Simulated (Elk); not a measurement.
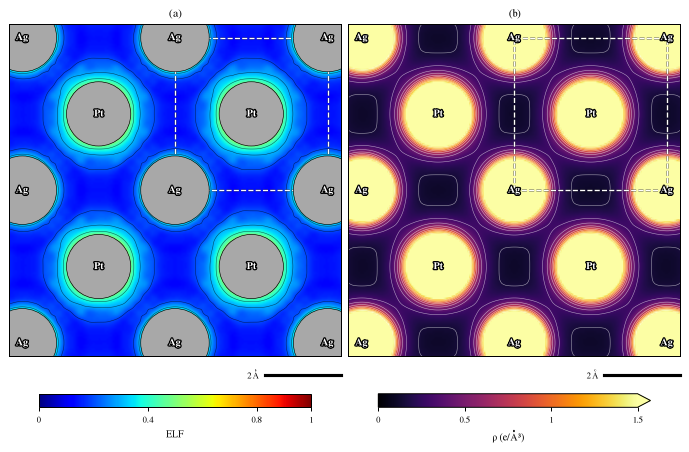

The picture shows: AgPt₃. (a) ELF; (b) total electron density on the (010) plane of the conventional cell. Grey discs cover the atomic cores in the ELF map.

Space group Pm-3m; a structure from a database of computed crystals, not necessarily the ambient phase.

Level of theory: DFT, PBE, all-electron APW+lo, Dirac cores, scalar-relativistic bands (Elk).

```
Ag Pt
1.0
     4.00684    0.00000    0.00000
     0.00000    4.00684    0.00000
     0.00000    0.00000    4.00684
Ag Pt
1 3
Direct
  0.00000 0.00000 0.00000
  0.00000 0.50000 0.50000
  0.50000 0.50000 0.00000
  0.50000 0.00000 0.50000
```

> Interpret the plot.

The plane passes through Ag and Pt nuclei. Ag–Pt (2.83 Å): the density is about 0.29 e/Å³ at the midpoint; the ELF is about 0.20 at the midpoint: no shared electron pair shows on this line. Between the atoms the lowest density in this plane is 0.11 e/Å³.

Cost: the Elk run behind this (4 atoms in its input) took 2.8 min of wall time on one thread of Arm Neoverse V2. The command was `OMP_NUM_THREADS=1 elk`. The host was shared with other jobs, which can slow a run.
